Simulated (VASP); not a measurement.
# Dielectric function of AgI, part 3 of 3

Wanted: where AgI absorbs light, and how strongly it screens. The cell is of the zinc-blende type, one of the forms listed for this formula. The start is a cell from a database of measured crystal structures.

VASP 6.6.1, plane waves and PAW; the level of theory is named at each step.

So far, mean electronic dielectric tensor with local fields: step 4 (static response with local fields) 5.36.

The database entry behind the starting cell differs from later determinations by our own check (about 0.3 % short), so it need not match the best structure at ambient conditions.

### 5. Spectrum at LDA

This step: LDA; plane waves and PAW (I, Ag) (VASP 6.6.1).

The spectrum is made again with LDA.

INCAR

```
SYSTEM = AgI
PREC = Accurate
ENCUT = 400
EDIFF = 1E-07
NELM = 100
ISMEAR = 0
SIGMA = 0.05
LREAL = .FALSE.
ALGO = Normal
GGA = CA
NBANDS = 40
LASPH = .TRUE.
LWAVE = .FALSE.
LCHARG = .FALSE.
KPAR = 4
LOPTICS = .TRUE.
NEDOS = 2000
CSHIFT = 0.1
```

POSCAR

```
AgI
1.0
    0.0000000000      3.2365000000      3.2365000000
    3.2365000000      0.0000000000      3.2365000000
    3.2365000000      3.2365000000      0.0000000000
I Ag
1 1
Direct
    0.7500000000      0.7500000000      0.7500000000
    0.0000000000      0.0000000000      0.0000000000
```

KPOINTS

```
Automatic mesh
0
Gamma
9 9 9
0 0 0
```

The projector-augmented-wave data sets are I and Ag (PBE family, release 64).

Launch:

```
mpirun -np 4 vasp_std
```

What it wrote:

```text
[banner, memory and clock lines left out]
running    4 mpi-ranks, on    1 nodes
 distrk:  each k-point on    1 cores,    4 groups
 distr:  one band on    1 cores,    1 groups

 POSCAR found type information on POSCAR I Ag
 POSCAR found :  2 types and       2 ions
|                                                                             |
|               ----> ADVICE to this user running VASP <----                  |
|                                                                             |
|     You enforced a specific xc type in the INCAR file but a different       |
|     [... a line on the potential file left out ...]
|     I HOPE YOU KNOW WHAT YOU ARE DOING!                                     |
|                                                                             |

 LDA part: xc-table for (Slater(with rela. corr.)+CA(PZ))
 , standard interpolation
 POSCAR, INCAR and KPOINTS ok, starting setup
 FFT: planning ... GRIDC
 FFT: planning ... GRID_SOFT
 FFT: planning ... GRID
 WAVECAR not read
 entering main loop
       N       E                     dE             d eps       ncg     rms          rms(c)
DAV:   1     0.101210530673E+03    0.10121E+03   -0.54437E+03  2824   0.306E+02
DAV:   2    -0.166883276625E+01   -0.10288E+03   -0.88600E+02  3408   0.101E+02
DAV:   3    -0.628127628545E+01   -0.46124E+01   -0.45649E+01  3496   0.224E+01
DAV:   4    -0.632145762379E+01   -0.40181E-01   -0.40170E-01  3328   0.208E+00
DAV:   5    -0.632222842288E+01   -0.77080E-03   -0.77079E-03  3504   0.283E-01    0.536E+00
DAV:   6    -0.615044197508E+01    0.17179E+00   -0.19686E-01  3320   0.401E+00    0.373E+00
DAV:   7    -0.614485821466E+01    0.55838E-02   -0.12498E-02  3512   0.369E-01    0.198E+00
DAV:   8    -0.614210454214E+01    0.27537E-02   -0.12328E-03  3360   0.115E-01    0.125E-01
DAV:   9    -0.614211475359E+01   -0.10211E-04   -0.84910E-05  3584   0.325E-02    0.710E-02
DAV:  10    -0.614212463297E+01   -0.98794E-05   -0.55874E-06  3376   0.121E-02    0.134E-02
DAV:  11    -0.614212439516E+01    0.23780E-06   -0.12170E-06  3344   0.533E-03    0.587E-03
DAV:  12    -0.614212442391E+01   -0.28749E-07   -0.22742E-08  2808   0.530E-04
   1 F= -.61421244E+01 E0= -.61421244E+01  d E =-.143971E-10
 optical routines
 imaginary and real dielectric function
 recalculating local potential from charge density
 direction            1
 direction            2
 direction            3
```

Elapsed: 8.8 s, on 4 MPI ranks of Intel Xeon 6975P-C (Granite Rapids), shared host; peak memory 0.82 GiB; 32 s of CPU time.

OUTCAR, selected parts (step 5):

```text
   NELECT =      18.0000    total number of electrons

 E-fermi :   3.1513

 k-point     1 :       0.0000    0.0000    0.0000
  band No.  band energies     occupation
    ...
      5      -0.2163      2.00000
      6      -0.2163      2.00000
      7       2.9519      2.00000
      8       2.9519      2.00000
      9       2.9519      2.00000
     10       4.0298      0.00000
     11       8.5488      0.00000
     12       8.5488      0.00000
     13       8.5488      0.00000
     14      11.5934      0.00000
    ...

  Total       -0.8719615     -0.8719615     -0.8719615      0.0000000     -0.0000000      0.0000000
  in kB      -20.6039768    -20.6039768    -20.6039768      0.0000000     -0.0000000      0.0000000
  external PRESSURE =     -20.6039768 kB  Pullay stress =       0.0000000 kB

 POSITION                                       TOTAL-FORCE (eV/Angst)
 -----------------------------------------------------------------------------------
      4.85475      4.85475      4.85475         0.000000      0.000000      0.000000
      0.00000      0.00000      0.00000        -0.000000     -0.000000     -0.000000
 -----------------------------------------------------------------------------------
    total drift:                                0.000000      0.000000      0.000000

  FREE ENERGIE OF THE ION-ELECTRON SYSTEM (eV)
  ---------------------------------------------------
  free  energy   TOTEN  =        -6.1421244239 eV

  energy  without entropy=       -6.1421244239  energy(sigma->0) =       -6.14212442

 plasma frequency squared (from intraband transitions) (eV^2)
  --------------------------------------------------------------------------------------
       0.000       0.000       0.000
       0.000       0.000      -0.000
      -0.000      -0.000       0.000

[... 8 parts as in an earlier step ...]

[... 8 further parts left out ...]
```

The PAW data sets were made with PBE, though LDA sets exist; this is a small mismatch.

This step gave:

```
free energy (TOTEN)            : -6.142 eV
Fermi energy                   : 3.151 eV
pressure                       : -2.060 GPa
gap on the k-mesh              : 1.078 eV
least direct gap on the k-mesh : 1.078 eV
```

The imaginary dielectric function, xx has structure finer than the step of the table below, so its rows give means over 1 eV, whole bins alone (the curve runs from 0 to 25.0 eV). Peaks (eV: height): 1.8: 2.52, 3.1: 4.04, 3.6: 4.94, 5.3: 9.12, 6.5: 8.88, 7.6: 6.14.

Absorption under the direct gap is the tail of the CSHIFT broadening, and fine structure depends on the mesh. The imaginary dielectric function, xx by photon energy; means over each step:

```
photon energy (eV)  imaginary dielectric function, xx
                 1                              0.514
                 2                               1.48
                 3                               2.64
                 4                               3.63
                 5                               6.00
                 6                               6.86
                 7                               6.87
                 8                               4.30
                 9                               2.43
                10                               2.04
                11                               1.30
                12                               1.00
                13                              0.858
                14                              0.938
                15                               1.06
                16                              0.795
                17                              0.630
                18                              0.485
                19                              0.509
                20                              0.444
                21                              0.396
                22                              0.315
                23                              0.300
                24                              0.284
```

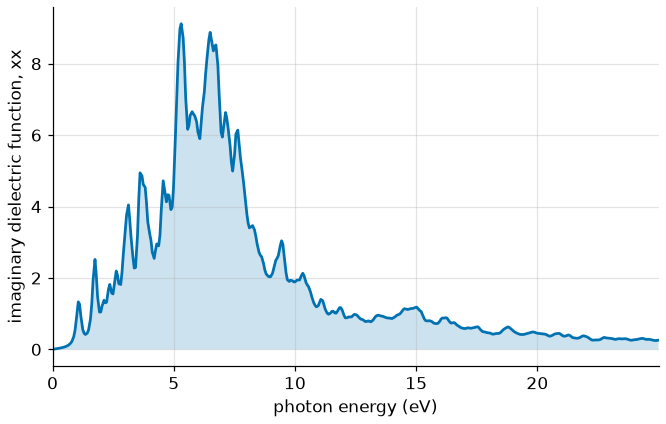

Imaginary dielectric function, xx against photon energy.

Real dielectric function, xx against photon energy:

```
photon energy (eV)  real dielectric function, xx
                 0                          6.18
                 1                          6.90
                 2                          6.37
                 3                          7.44
                 4                          4.80
                 5                          7.95
                 6                          2.98
                 7                        -0.427
                 8                         -2.29
                 9                        -0.658
                10                        -0.669
                11                        -0.475
                12                        -0.334
                13                         0.128
                14                         0.335
                15                         0.134
                16                         0.283
                17                         0.184
                18                         0.263
                19                         0.265
                20                         0.372
                21                         0.376
                22                         0.425
                23                         0.509
                24                         0.570
```

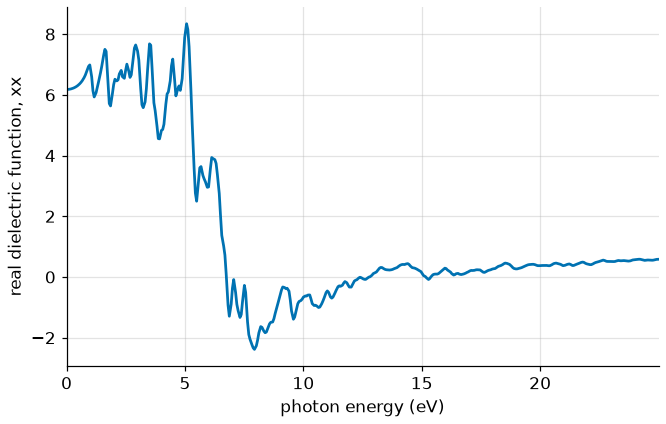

Real dielectric function, xx against photon energy.

### 6. Spectrum at PBE+SOC

This step: PBE, spin-orbit coupling; plane waves and PAW (I, Ag) (VASP 6.6.1).

The spectrum is made again with PBE and spin-orbit coupling, on a coarser mesh.

Edit INCAR of step 5 so:

```diff
@@ -9,5 +9,10 @@
 ALGO = Normal
-GGA = CA
-NBANDS = 40
+GGA = PE
+LNONCOLLINEAR = .TRUE.
+MAGMOM = 0 0 0 0 0 0
+NBANDS = 80
+GGA_COMPAT = .FALSE.
 LASPH = .TRUE.
+LSORBIT = .TRUE.
+LMAXMIX = 4
 LWAVE = .FALSE.
```

POSCAR is that of step 5.

KPOINTS

```
Automatic mesh
0
Gamma
7 7 7
0 0 0
```

Launch:

```
mpirun -np 4 vasp_ncl
```

What it wrote:

```text
[... set-up lines as in an earlier step ...]
 entering main loop
       N       E                     dE             d eps       ncg     rms          rms(c)
DAV:   1     0.111832853769E+03    0.11183E+03   -0.52584E+03  4816   0.310E+02
DAV:   2     0.119827127129E+01   -0.11063E+03   -0.94646E+02  5680   0.106E+02
DAV:   3    -0.494180180083E+01   -0.61401E+01   -0.60550E+01  5776   0.266E+01
DAV:   4    -0.500376863929E+01   -0.61967E-01   -0.61935E-01  5704   0.253E+00
DAV:   5    -0.500509720259E+01   -0.13286E-02   -0.13285E-02  5696   0.368E-01    0.661E+00
DAV:   6    -0.491543650278E+01    0.89661E-01   -0.67176E-02  5576   0.282E+00    0.448E+00
DAV:   7    -0.491302496767E+01    0.24115E-02   -0.15660E-02  5864   0.366E-01    0.252E+00
DAV:   8    -0.491286332263E+01    0.16165E-03   -0.13122E-03  5576   0.125E-01    0.785E-01
DAV:   9    -0.491310083454E+01   -0.23751E-03   -0.13339E-04  5680   0.348E-02    0.778E-02
DAV:  10    -0.491317779677E+01   -0.76962E-04   -0.39193E-05  5576   0.225E-02    0.291E-02
DAV:  11    -0.491320083828E+01   -0.23042E-04   -0.72018E-06  5704   0.827E-03    0.159E-02
DAV:  12    -0.491321478954E+01   -0.13951E-04   -0.56288E-06  5384   0.781E-03    0.497E-03
DAV:  13    -0.491321662715E+01   -0.18376E-05   -0.11478E-06  5688   0.417E-03    0.251E-03
DAV:  14    -0.491321676611E+01   -0.13897E-06   -0.10757E-07  5600   0.102E-03    0.126E-03
DAV:  15    -0.491321680182E+01   -0.35703E-07   -0.46083E-08  5456   0.701E-04
   1 F= -.49132168E+01 E0= -.49132168E+01  d E =-.474951E-11  mag=     0.0000    -0.0000    -0.0000
 optical routines
 imaginary and real dielectric function
 recalculating local potential from charge density
 direction            1
 direction            2
 direction            3
```

Wall time 64 s (4 MPI ranks); peak memory 1.8 GiB.

Parts of OUTCAR (step 6):

```text
   k-points           NKPTS =     30   k-points in BZ     NKDIM =     30   number of bands    NBANDS=     80

   NELECT =      18.0000    total number of electrons

 E-fermi :   3.6785

 k-point     1 :       0.0000    0.0000    0.0000
  band No.  band energies     occupation
    ...
     14       2.8463      1.00000
     15       3.4701      1.00000
     16       3.4701      1.00000
     17       3.4701      1.00000
     18       3.4701      1.00000
     19       4.5866      0.00000
     20       4.5866      0.00000
     21       8.7943      0.00000
     22       8.7943      0.00000
     23       9.0590      0.00000
    ...

  Total        0.8797813      0.8797813      0.8797813      0.0000000      0.0000000      0.0000000
  in kB       20.7887541     20.7887541     20.7887541      0.0000000      0.0000000      0.0000000
  external PRESSURE =      20.7887541 kB  Pullay stress =       0.0000000 kB

  FREE ENERGIE OF THE ION-ELECTRON SYSTEM (eV)
  ---------------------------------------------------
  free  energy   TOTEN  =        -4.9132168018 eV

  energy  without entropy=       -4.9132168018  energy(sigma->0) =       -4.91321680

 plasma frequency squared (from intraband transitions) (eV^2)
  --------------------------------------------------------------------------------------
       0.000       0.000       0.000
       0.000       0.000      -0.000
       0.000       0.000       0.000

 Spin-Orbit-Coupling matrix elements
 Ion:    1  E_soc:     -0.2620742
 Ion:    2  E_soc:     -0.0464145

[... 7 parts as in an earlier step ...]

[... 9 further parts left out ...]
```

Numbers from this step:

```
free energy (TOTEN)            : -4.913 eV
Fermi energy                   : 3.679 eV
pressure                       : 2.079 GPa
gap on the k-mesh              : 1.116 eV
least direct gap on the k-mesh : 1.116 eV
```

On-site spin-orbit energy by atom:

```
atom  on-site spin-orbit energy (eV)
  I1                          -0.262
 Ag2                          -0.046
```

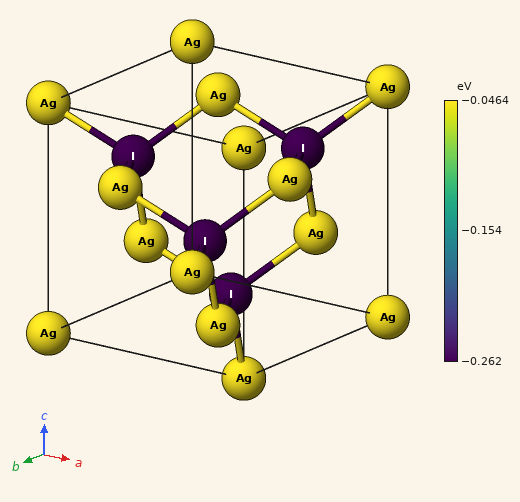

Atoms coloured by on-site spin-orbit energy. Bonds to atoms that aren't drawn are left out. Some periodic images of atoms are drawn too.

The imaginary dielectric function, xx has structure finer than the step of the table below, so its rows give means over 2 eV, whole bins alone (the curve runs from 0 to 25.0 eV). Peaks (eV: height): 2.0: 2.35, 2.9: 3.57, 4.2: 4.36, 5.2: 8.19, 5.8: 7.01, 6.4: 9.18, 6.9: 8.19.

Absorption under the direct gap is the tail of the CSHIFT broadening, and fine structure depends on the mesh. Imaginary dielectric function, xx against photon energy; means over each step:

```
photon energy (eV)  imaginary dielectric function, xx
                 2                               1.38
                 4                               3.25
                 6                               6.95
                 8                               4.41
                10                               2.11
                12                               1.03
                14                               1.01
                16                              0.797
                18                              0.513
                20                              0.458
                22                              0.328
```

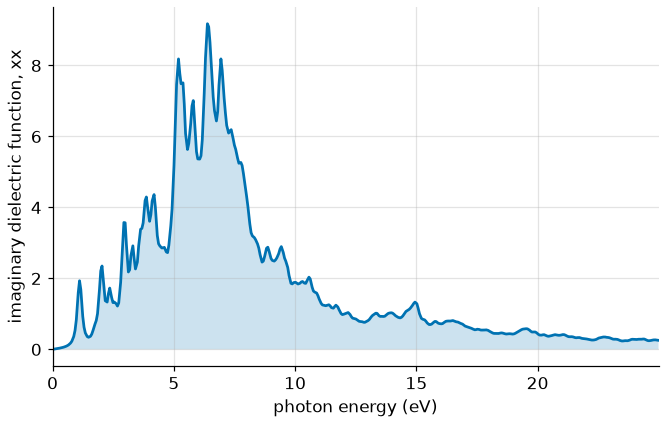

Imaginary dielectric function, xx, plotted against photon energy.

The real dielectric function, xx by photon energy:

```
photon energy (eV)  real dielectric function, xx
               0.0                          5.97
               2.5                          6.11
               5.0                          8.47
               7.5                         -1.12
              10.0                        -0.713
              12.5                        -0.123
              15.0                       -0.0136
              17.5                         0.214
              20.0                         0.302
              22.5                         0.548
```

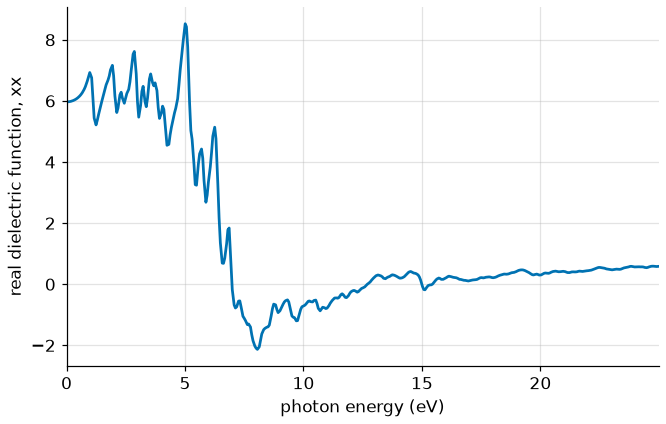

Real dielectric function, xx against photon energy.

### 7. Summary of results

| Item | Value |
| --- | --- |
| PBE, independent particles | eps xx at zero frequency 5.64, centre of weight of eps2 xx, over the range kept, at 8.27 eV, mesh 9×9×9 |
| LDA, independent particles | eps xx at zero frequency 6.18, centre of weight of eps2 xx, over the range kept, at 8.03 eV, mesh 9×9×9 |
| PBE with spin-orbit coupling, independent particles | eps xx at zero frequency 5.97, centre of weight of eps2 xx, over the range kept, at 8.17 eV, mesh 7×7×7 |
| PBE, with local fields | eps 5.36, 5.36, 5.36 |

Local fields, and the bands above those summed, take the mean static value from 5.64 to 5.36. Excitons and quasiparticle shifts are absent, so the onset can't be set against measurement and its shape can differ.

[Lines on the potential files, build, host, timing and source positions are cut from VASP's logs without a mark.]

[Logs are printed without paths, hosts, clocks, repeated set-up lines and the standing remarks that a program may print on its own settings, such as how far it seeks lower states.]

[Hosts, paths, dates, database ids (printed as entryN), source tags and the programs' standing remarks are cut or masked in the printed files.]
